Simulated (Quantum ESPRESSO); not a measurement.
# Neighbours in FeGe₂, shell by shell

FeGe₂, tetragonal, space group I4/mcm (No. 140), with a = 5.654 Å and c = 4.959 Å. This is the relaxed structure, by PBEsol with D3(BJ) dispersion in Quantum ESPRESSO.

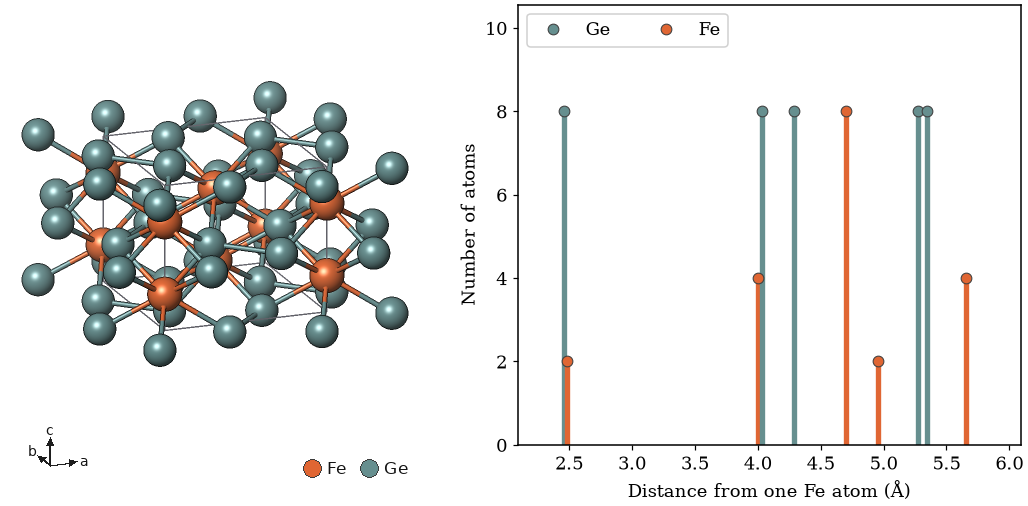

Counting outward from one Fe, the atoms come in shells: 8 Ge at 2.46 Å, 2 Fe at 2.48 Å, 4 Fe at 4.00 Å and 8 Ge at 4.03 Å. A pair distribution function has its peaks at these distances, each broadened by the atoms' motion. The nearest other Fe atoms lie 2.48 Å away, 1.01 times as far as the first shell.

| distance (Å) | element | atoms |
| --- | --- | --- |
| 2.461 | Ge | 8 |
| 2.480 | Fe | 2 |
| 3.998 | Fe | 4 |
| 4.031 | Ge | 8 |
| 4.284 | Ge | 8 |
| 4.704 | Fe | 8 |
| 4.959 | Fe | 2 |
| 5.275 | Ge | 8 |
| 5.343 | Ge | 8 |
| 5.654 | Fe | 4 |

Run time: 10 min on 4 MPI ranks of Arm Neoverse V2, shared host (Quantum ESPRESSO's pw.x, cell relaxation, PBEsol+D3(BJ), spin-polarised, FeGe2, 6 atoms, k-mesh 6×6×6, cutoff 612.3 eV).

[This study's Quantum ESPRESSO runs used version 7.5.]
